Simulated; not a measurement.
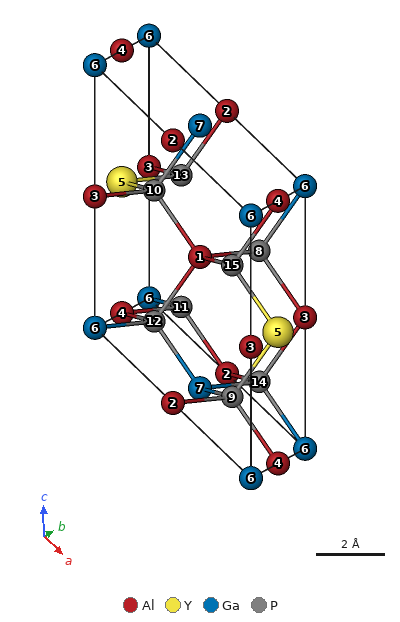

The structure as given in the input (ball-and-stick view of the cell of the calculation, seen slightly off an axis; atoms are numbered from 1 in the order of the input). An atom can appear more than once, as a periodic image.

Geometry relaxation, with input and output: YAl$_{4}$Ga$_{2}$P$_{8}$ (part 1 of 3)

System: YAl$_{4}$Ga$_{2}$P$_{8}$ (defect cell, 15 atoms in the cell).
Method: DFT PBE, scalar-relativistic, plane waves, PAW, spin-polarised.

The structure derives from a Materials Project entry. It belongs to a series of runs on one base structure; here: Y on a Ga site beside a Ga vacancy, charge +0, atoms relaxed. Figures and captions count atoms from 1; the log counts them from 0 in places.

Input:
```yaml
crystal:
  lattice:
    - [3.8960751429, 3.8960751429, 5.5019999343]
    - [3.8960751429, -3.8960751429, -5.5019999343]
    - [-3.8960751429, 3.8960751429, -5.5019999343]
  atoms:
    - { symbol: Al, position: [0.5, 0.5, 0.5] }
    - { symbol: Al, position: [0.5, 0.0, 0.0] }
    - { symbol: Al, position: [0.0, 0.0, 0.5] }
    - { symbol: Al, position: [0.0, 0.5, 0.0] }
    - { symbol: "Y", position: [0.0, 0.5, 0.5], spin: 1.0 }
    - { symbol: Ga, position: [0.0, 1.0, 1.0] }
    - { symbol: Ga, position: [0.5, 0.5, 1.0] }
    - { symbol: P, position: [0.75, 0.8744217223, 0.6244217223] }
    - { symbol: P, position: [0.75, 0.3744217223, 0.1244217223] }
    - { symbol: P, position: [0.25, 0.3744217223, 0.6244217223] }
    - { symbol: P, position: [0.25, 0.8744217223, 0.1244217223] }
    - { symbol: P, position: [0.25, 0.3755782777, 0.1255782777] }
    - { symbol: P, position: [0.25, 0.8755782777, 0.6255782777] }
    - { symbol: P, position: [0.75, 0.8755782777, 0.1255782777] }
    - { symbol: P, position: [0.75, 0.3755782777, 0.6255782777] }
basis:
  ecutwfc: 420
  xc_grid: 2
kpoints:
  mp_grid: { grid: [3, 3, 3], shift: [0.0, 0.0, 0.0] }
hamiltonian:
  xc: pbe
scf:
  occupations: { method: gaussian, width: 0.02 }
output:
  forces: true
  stress: false
  eigenvalues: true
  populations: true
  write_density: true
  write_potential: true
  elf: true
  volumetric_format: npy
magnetization:
  spin_polarized: true
relax:
  adjacent_minimum: "off"
  f_tol: 0.02
  max_steps: 60
```

Command:
```bash
dft run input.yaml --threads 4 --pin off --max-ram 10240MiB --backend cpu --events-out ev --progress --plain --runs-dir out
```

The program's output:
```
Engine: dft, aarch64-unknown-linux-gnu
Pseudopotentials: kind: paw
Pseudopotential: Al, paw, valence charge 3, recommended cutoff 420 eV (normal), Al.paw
Pseudopotential: Y, paw, valence charge 11, recommended cutoff 420 eV (normal), Y.paw
Pseudopotential: Ga, paw, valence charge 13, recommended cutoff 420 eV (normal), Ga.paw
Pseudopotential: P, paw, valence charge 5, recommended cutoff 420 eV (normal), P.paw
Functional definition: PBE
  parameter kappa = 0.804
  parameter beta = 0.06672455060314922
  exchange = pbe_x(kappa = kappa, mu = beta*pi^2/3)
  correlation = pbe_c(beta = beta)
Crystal: 15 atoms, lattice volume = 334.068 Å³
Basis set: ecut = 420 eV, 6463 PW (Γ), exchange–correlation on 108×108×108 points (8 copies of the dense FFT grid, shifted against one another)
Bands: 60, of which v1, the nominal top of the filled ones, is band 45 counted from 1 (44 counted from 0)
Symmetry: 4 space group operations
Space group: Imm2 (ITA 44), of the structure as read, at distance tolerance 6.9e-5 Å
Magnetic group: BNS 44.229 (UNI 327), of the structure as read, at distance tolerance 6.9e-5 Å
k-points: 8 of 27 (time reversal used)
Non-local potential: Al, projectors of the file, l = 0: 2, l = 1: 2, l = 2: 1
Non-local potential: Y, projectors of the file, l = 0: 3, l = 1: 2, l = 2: 2, l = 3: 1
Non-local potential: Ga, projectors of the file, l = 0: 2, l = 1: 2, l = 2: 3, l = 3: 1
Non-local potential: P, projectors of the file, l = 0: 2, l = 1: 2, l = 2: 2
PAW form: soft (Blöchl's): semilocal exchange-correlation on the pseudo side does not see the compensation charge
PAW one-centre angular grid: Al, 110 points (default); XC on 64 Gauss nodes
PAW one-centre angular grid: Y, 590 points (default); XC on 64 Gauss nodes
PAW one-centre angular grid: Ga, 590 points (default); XC on 64 Gauss nodes
PAW one-centre angular grid: P, 110 points (default); XC on 64 Gauss nodes
Initial density: superposition of atomic densities (chi_scale 0.1, normalization cell, long waves kept (reshape's long-wave potential 0.03 eV rms))
Starting moments: Σ|m| = 1 μB on 1 of 15 sites
Initial wavefunctions: pseudopotential atomic-orbital guess
Functional: x = pbe(κ = 0.804, μ = 0.2195149727645171), c = pbe(β = 0.06672455060314922)
SCF iter   1: F=—  HF=-19617.306146 eV  |F-HF|=—  |Δ(HF+E_count)|=         —  Δρ=2.80e-2 (↑2.46e-2 ↓2.80e-2)  dr2=2.30e1  dr2_m=5.54e-2  M=0.256 μB ∫|m|=0.521 μB  β_m=0.30  ethr=3.10e-3  ⟨swp⟩=9.3  Hψ=4769  notcnv=0  defer=38
Mixer restart at iter 1: flushing history
preconditioner: auto → Resta (q_TF=auto, 2.189 Å⁻¹)  ε∞=4.6  [insulator: Δε(μ)=0.053 eV  Ē_g=9.667 eV  σ=0.020 eV  W_gap=0.87  n_scr=58 (ndim 8)  ℏωp=18.3 eV  f_vac=0.000  D(μ)=4.71/eV (n_scr^D=14)  ε∞_Penn≈4.6]
spin=Collinear: Resta preconditioning applied to the charge; magnetization (m = ρ↑ − ρ↓) channel mixes plain (no charge-response kernel on spin).
SCF iter   2: F=—  HF=-19614.398727 eV  |F-HF|=—  |Δ(HF+E_count)|=    2.91e0  Δρ=1.84e-2 (↑1.64e-2 ↓1.84e-2)  dr2=7.90e0  dr2_m=3.24e-2  M=0.337 μB ∫|m|=0.488 μB  β_m=0.50  ethr=3.10e-3  ⟨swp⟩=4.2  Hψ=1960  notcnv=0  defer=157
SCF iter   3: F=—  HF=-19612.935759 eV  |F-HF|=—  |Δ(HF+E_count)|=    1.46e0  Δρ=5.52e-3 (↑5.22e-3 ↓5.52e-3)  dr2=4.14e-1  dr2_m=6.01e-3  M=0.333 μB ∫|m|=0.410 μB  β_m=0.58  ethr=3.10e-3  ⟨swp⟩=3.4  Hψ=1558  notcnv=0  defer=157
SCF iter   4: F=—  HF=-19612.914267 eV  |F-HF|=—  |Δ(HF+E_count)|=   2.15e-2  Δρ=2.15e-3 (↑2.15e-3 ↓2.11e-3)  dr2=6.24e-2  dr2_m=1.39e-3  M=0.333 μB ∫|m|=0.420 μB  β_m=0.64  ethr=4.66e-4  ⟨swp⟩=3.9  Hψ=1960  notcnv=0  defer=144
SCF iter   5: F=—  HF=-19612.923548 eV  |F-HF|=—  |Δ(HF+E_count)|=         —  Δρ=9.03e-4 (↑7.79e-4 ↓9.03e-4)  dr2=8.94e-3  dr2_m=5.86e-4  M=0.334 μB ∫|m|=0.468 μB  β_m=0.64  ethr=7.01e-5  ⟨swp⟩=2.9  Hψ=1783  notcnv=0  defer=144
Mixer restart at iter 5: flushing history
SCF iter   6: F=—  HF=-19612.927364 eV  |F-HF|=—  |Δ(HF+E_count)|=   3.82e-3  Δρ=5.91e-4 (↑5.33e-4 ↓5.91e-4)  dr2=3.79e-3  dr2_m=2.42e-4  M=0.335 μB ∫|m|=0.490 μB  β_m=0.63  ethr=1.01e-5  ⟨swp⟩=2.0  Hψ=1712  notcnv=0  defer=144
SCF iter   7: F=—  HF=-19612.928381 eV  |F-HF|=—  |Δ(HF+E_count)|=   1.02e-3  Δρ=3.31e-4 (↑3.08e-4 ↓3.31e-4)  dr2=1.17e-3  dr2_m=1.23e-4  M=0.337 μB ∫|m|=0.504 μB  β_m=0.74  ethr=4.26e-6  ⟨swp⟩=2.0  Hψ=1690  notcnv=0  defer=144
SCF iter   8: F=—  HF=-19612.929587 eV  |F-HF|=—  |Δ(HF+E_count)|=   1.21e-3  Δρ=1.37e-4 (↑1.37e-4 ↓1.12e-4)  dr2=1.37e-4  dr2_m=2.92e-5  M=0.347 μB ∫|m|=0.529 μB  β_m=0.87  ethr=1.32e-6  ⟨swp⟩=2.0  Hψ=1622  notcnv=0  defer=144
SCF iter   9: F=—  HF=-19612.929779 eV  |F-HF|=—  |Δ(HF+E_count)|=   1.92e-4  Δρ=5.68e-5 (↑5.48e-5 ↓5.68e-5)  dr2=7.08e-6  dr2_m=8.36e-6  M=0.358 μB ∫|m|=0.548 μB  β_m=0.94  ethr=1.54e-7  ⟨swp⟩=3.1  Hψ=1970  notcnv=0  defer=144
SCF iter  10: F=—  HF=-19612.929807 eV  |F-HF|=—  |Δ(HF+E_count)|=   2.78e-5  Δρ=3.45e-5 (↑3.25e-5 ↓3.45e-5)  dr2=1.56e-6  dr2_m=3.23e-6  M=0.365 μB ∫|m|=0.557 μB  β_m=0.97  ethr=7.95e-9  ⟨swp⟩=2.8  Hψ=1733  notcnv=0  defer=144
SCF iter  11: F=—  HF=-19612.929813 eV  |F-HF|=—  |Δ(HF+E_count)|=   5.52e-6  Δρ=3.06e-5 (↑3.06e-5 ↓2.61e-5)  dr2=1.32e-6  dr2_m=2.18e-6  M=0.369 μB ∫|m|=0.561 μB  β_m=0.98  ethr=1.76e-9  ⟨swp⟩=3.0  Hψ=1828  notcnv=0  defer=144
SCF iter  12: F=—  HF=-19612.929819 eV  |F-HF|=—  |Δ(HF+E_count)|=   6.11e-6  Δρ=2.17e-5 (↑2.17e-5 ↓1.46e-5)  dr2=3.01e-6  dr2_m=7.88e-7  M=0.377 μB ∫|m|=0.569 μB  β_m=0.99  ethr=1.49e-9  ⟨swp⟩=3.2  Hψ=2065  notcnv=0  defer=144
SCF iter  13: F=—  HF=-19612.929821 eV  |F-HF|=—  |Δ(HF+E_count)|=   1.82e-6  Δρ=4.86e-6 (↑4.86e-6 ↓3.59e-6)  dr2=4.19e-7  dr2_m=1.75e-8  M=0.384 μB ∫|m|=0.576 μB  β_m=1.00  ethr=1.49e-9  ⟨swp⟩=3.1  Hψ=2043  notcnv=0  defer=144
SCF iter  14: F=-19612.929821 eV  HF=-19612.929821 eV  |F-HF|=6.36e-8  |Δ(HF+E_count)|=   1.40e-8  Δρ=2.21e-6 (↑2.21e-6 ↓1.62e-6)  dr2=1.01e-7  dr2_m=3.52e-9  M=0.385 μB ∫|m|=0.577 μB  ethr=4.70e-10  ⟨swp⟩=21.8  Hψ=9424  notcnv=0
SCF 1 converged in 14 iterations: F = -19612.929821 eV  dr2 = 1.01e-7
  greatest PAW one-centre occupation: 0.994 electrons in one spin orbital (limit 2), on the Ga atom at site 6 (counted from 0), in its partial waves of l = 2
relax step   1: F+E_penalty+E_count = -19612.92982057 eV  Δ(F+E_penalty+E_count) = +0.000e0 eV  max|allowed force component| = 3.001e0 eV/Å  Δτ_max = 0.0000 Å  (14 SCF iters, dr2 threshold 1.00e-5 eV, accepted)
Initial density: handed on by an earlier stage of this run
Starting moments: Σ|m| = 1 μB on 1 of 15 sites; this step starts from the density that it was given
Initial wavefunctions: those handed on with the density
iter 1 solved again at ethr=1.32e-3 eV; its pass at ethr=3.10e-3 eV (dr2=1.18e0 eV) is discarded
SCF iter   1: F=—  HF=-19614.432788 eV  |F-HF|=—  |Δ(HF+E_count)|=         —  Δρ=5.58e-3 (↑5.58e-3 ↓4.90e-3)  dr2=1.16e0  dr2_m=1.02e-2  M=0.076 μB ∫|m|=0.263 μB  β_m=0.30  ethr=1.32e-3  ⟨swp⟩=1.6  Hψ=3665  notcnv=0  defer=142
preconditioner: auto → Resta (q_TF=auto, 2.189 Å⁻¹)  ε∞=4.2  [insulator: Δε(μ)=0.027 eV  Ē_g=10.267 eV  σ=0.020 eV  W_gap=0.65  n_scr=58 (ndim 8)  ℏωp=18.3 eV  f_vac=0.000  D(μ)=9.40/eV (n_scr^D=58)  ε∞_Penn≈4.2]
spin=Collinear: Resta preconditioning applied to the charge; magnetization (m = ρ↑ − ρ↓) channel mixes plain (no charge-response kernel on spin).
SCF iter   2: F=—  HF=-19614.416173 eV  |F-HF|=—  |Δ(HF+E_count)|=   1.66e-2  Δρ=3.42e-3 (↑3.42e-3 ↓3.00e-3)  dr2=3.53e-1  dr2_m=5.20e-3  M=0.085 μB ∫|m|=0.253 μB  β_m=0.49  ethr=1.31e-3  ⟨swp⟩=2.4  Hψ=1287  notcnv=0  defer=142
SCF iter   3: F=—  HF=-19614.400078 eV  |F-HF|=—  |Δ(HF+E_count)|=   1.61e-2  Δρ=9.08e-4 (↑9.08e-4 ↓7.60e-4)  dr2=7.13e-3  dr2_m=6.44e-4  M=0.099 μB ∫|m|=0.216 μB  β_m=0.61  ethr=3.96e-4  ⟨swp⟩=3.6  Hψ=1476  notcnv=0  defer=142
SCF iter   4: F=—  HF=-19614.399921 eV  |F-HF|=—  |Δ(HF+E_count)|=   1.56e-4  Δρ=2.91e-4 (↑2.76e-4 ↓2.91e-4)  dr2=6.27e-4  dr2_m=1.15e-4  M=0.107 μB ∫|m|=0.183 μB  β_m=0.67  ethr=8.01e-6  ⟨swp⟩=3.0  Hψ=1600  notcnv=0  defer=137
SCF iter   5: F=—  HF=-19614.400407 eV  |F-HF|=—  |Δ(HF+E_count)|=   4.86e-4  Δρ=1.63e-4 (↑1.63e-4 ↓1.43e-4)  dr2=7.77e-5  dr2_m=6.19e-5  M=0.109 μB ∫|m|=0.153 μB  β_m=0.84  ethr=7.05e-7  ⟨swp⟩=2.1  Hψ=1679  notcnv=0  defer=137
SCF iter   6: F=—  HF=-19614.400628 eV  |F-HF|=—  |Δ(HF+E_count)|=   2.21e-4  Δρ=9.20e-5 (↑9.20e-5 ↓8.80e-5)  dr2=2.25e-5  dr2_m=2.23e-5  M=0.122 μB ∫|m|=0.138 μB  β_m=0.92  ethr=8.73e-8  ⟨swp⟩=20.9  Hψ=10035  notcnv=0
SCF iter   7: F=—  HF=-19614.400728 eV  |F-HF|=—  |Δ(HF+E_count)|=   1.00e-4  Δρ=7.12e-5 (↑6.48e-5 ↓7.12e-5)  dr2=6.28e-6  dr2_m=1.23e-5  M=0.136 μB ∫|m|=0.144 μB  β_m=0.96  ethr=2.52e-8  ⟨swp⟩=13.4  Hψ=8315  notcnv=0
iter 8 did not close the SCF: its close was put off for a magnetic moment that had not settled (scf_convergence_deferred on its scf_iter line)
SCF iter   8: F=-19614.400773 eV  HF=-19614.400778 eV  |F-HF|=5.68e-6  |Δ(HF+E_count)|=   5.00e-5  Δρ=5.50e-5 (↑4.71e-5 ↓5.50e-5)  dr2=7.23e-6  dr2_m=6.29e-6  M=0.150 μB ∫|m|=0.157 μB  β_m=0.98  ethr=7.06e-9  ⟨swp⟩=11.9  Hψ=8371  notcnv=0
iter 9 did not close the SCF: its close was put off for a magnetic moment that had not settled (scf_convergence_deferred on its scf_iter line)
SCF iter   9: F=-19614.400792 eV  HF=-19614.400807 eV  |F-HF|=1.50e-5  |Δ(HF+E_count)|=   2.90e-5  Δρ=4.78e-5 (↑4.70e-5 ↓4.78e-5)  dr2=2.65e-5  dr2_m=4.49e-6  M=0.169 μB ∫|m|=0.175 μB  β_m=0.99  ethr=7.06e-9  ⟨swp⟩=12.1  Hψ=8153  notcnv=0
iter 10 did not close the SCF: its close was put off for a magnetic moment that had not settled (scf_convergence_deferred on its scf_iter line)
SCF iter  10: F=-19614.400820 eV  HF=-19614.400825 eV  |F-HF|=4.20e-6  |Δ(HF+E_count)|=   1.71e-5  Δρ=2.46e-5 (↑2.25e-5 ↓2.46e-5)  dr2=6.90e-6  dr2_m=1.12e-6  M=0.187 μB ∫|m|=0.195 μB  β_m=0.99  ethr=7.06e-9  ⟨swp⟩=12.5  Hψ=8178  notcnv=0
iter 11 did not close the SCF: its close was put off for a magnetic moment that had not settled (scf_convergence_deferred on its scf_iter line)
SCF iter  11: F=-19614.400830 eV  HF=-19614.400831 eV  |F-HF|=5.79e-7  |Δ(HF+E_count)|=   6.06e-6  Δρ=8.17e-6 (↑8.01e-6 ↓8.17e-6)  dr2=4.33e-7  dr2_m=9.50e-8  M=0.201 μB ∫|m|=0.209 μB  β_m=0.92  ethr=7.06e-9  ⟨swp⟩=12.1  Hψ=8006  notcnv=0
SCF iter  12: F=-19614.400831 eV  HF=-19614.400832 eV  |F-HF|=5.59e-7  |Δ(HF+E_count)|=   1.05e-6  Δρ=4.80e-6 (↑4.67e-6 ↓4.80e-6)  dr2=2.13e-7  dr2_m=9.99e-9  M=0.207 μB ∫|m|=0.215 μB  ethr=4.86e-10  ⟨swp⟩=9.9  Hψ=7692  notcnv=0
SCF 2 converged in 12 iterations: F = -19614.400831 eV  dr2 = 2.13e-7
relax step   2: F+E_penalty+E_count = -19614.40083113 eV  Δ(F+E_penalty+E_count) = -1.471e0 eV  max|allowed force component| = 1.338e0 eV/Å  Δτ_max = 0.1949 Å  (12 SCF iters, dr2 threshold 1.00e-4 eV, accepted)
[... from here on the SCF iterations and repeated set-up lines of each step are left out, up to the last step ...]
SCF 3 converged in 9 iterations: F = -19614.890498 eV  dr2 = 4.68e-8
relax step   3: F+E_penalty+E_count = -19614.89049813 eV  Δ(F+E_penalty+E_count) = -4.897e-1 eV  max|allowed force component| = 1.006e0 eV/Å  Δτ_max = 0.1949 Å  (9 SCF iters, dr2 threshold 1.00e-4 eV, accepted)
SCF 4 converged in 9 iterations: F = -19615.444207 eV  dr2 = 1.97e-8
relax step   4: F+E_penalty+E_count = -19615.44420748 eV  Δ(F+E_penalty+E_count) = -5.537e-1 eV  max|allowed force component| = 9.579e-1 eV/Å  Δτ_max = 0.1950 Å  (9 SCF iters, dr2 threshold 1.00e-4 eV, accepted)
SCF 5 converged in 7 iterations: F = -19616.050174 eV  dr2 = 1.91e-6
relax step   5: F+E_penalty+E_count = -19616.05017356 eV  Δ(F+E_penalty+E_count) = -6.060e-1 eV  max|allowed force component| = 5.167e-1 eV/Å  Δτ_max = 0.1943 Å  (7 SCF iters, dr2 threshold 1.00e-4 eV, accepted)
SCF 6 converged in 10 iterations: F = -19616.464215 eV  dr2 = 7.30e-8
relax step   6: F+E_penalty+E_count = -19616.46421453 eV  Δ(F+E_penalty+E_count) = -4.140e-1 eV  max|allowed force component| = 5.619e-1 eV/Å  Δτ_max = 0.1908 Å  (10 SCF iters, dr2 threshold 7.77e-5 eV, accepted)
SCF 7 converged in 7 iterations: F = -19616.729171 eV  dr2 = 5.04e-6
relax step   7: F+E_penalty+E_count = -19616.72917073 eV  Δ(F+E_penalty+E_count) = -2.650e-1 eV  max|allowed force component| = 2.862e-1 eV/Å  Δτ_max = 0.1972 Å  (7 SCF iters, dr2 threshold 9.19e-5 eV, accepted)
SCF 8 converged in 7 iterations: F = -19616.738955 eV  dr2 = 9.70e-7
relax step   8: F+E_penalty+E_count = -19616.73895541 eV  Δ(F+E_penalty+E_count) = -9.785e-3 eV  max|allowed force component| = 3.671e-1 eV/Å  Δτ_max = 0.1950 Å  (7 SCF iters, dr2 threshold 2.13e-5 eV, accepted)
SCF 9 converged in 7 iterations: F = -19616.736004 eV  dr2 = 4.02e-7
relax step   9: F+E_penalty+E_count = -19616.73600405 eV  Δ(F+E_penalty+E_count) = +2.951e-3 eV  max|allowed force component| = 2.677e-1 eV/Å  Δτ_max = 0.1380 Å  (7 SCF iters, dr2 threshold 3.50e-5 eV, rejected (line search))
SCF 10 converged in 8 iterations: F = -19616.780406 eV  dr2 = 2.72e-8
relax step  10: F+E_penalty+E_count = -19616.78040630 eV  Δ(F+E_penalty+E_count) = -4.145e-2 eV  max|allowed force component| = 9.517e-2 eV/Å  Δτ_max = 0.0674 Å  (8 SCF iters, accepted)
SCF 11 converged in 6 iterations: F = -19616.781329 eV  dr2 = 9.58e-8
relax step  11: F+E_penalty+E_count = -19616.78132908 eV  Δ(F+E_penalty+E_count) = -9.228e-4 eV  max|allowed force component| = 7.202e-2 eV/Å  Δτ_max = 0.0161 Å  (6 SCF iters, dr2 threshold 6.09e-7 eV, accepted)
```

Time and hardware: the PBE relaxation behind this (15 atoms in its input) took 3.4 min of wall time on 4 threads of Arm Neoverse V2, with a peak memory of 0.98 GiB. The host was shared, and the program was a development build.
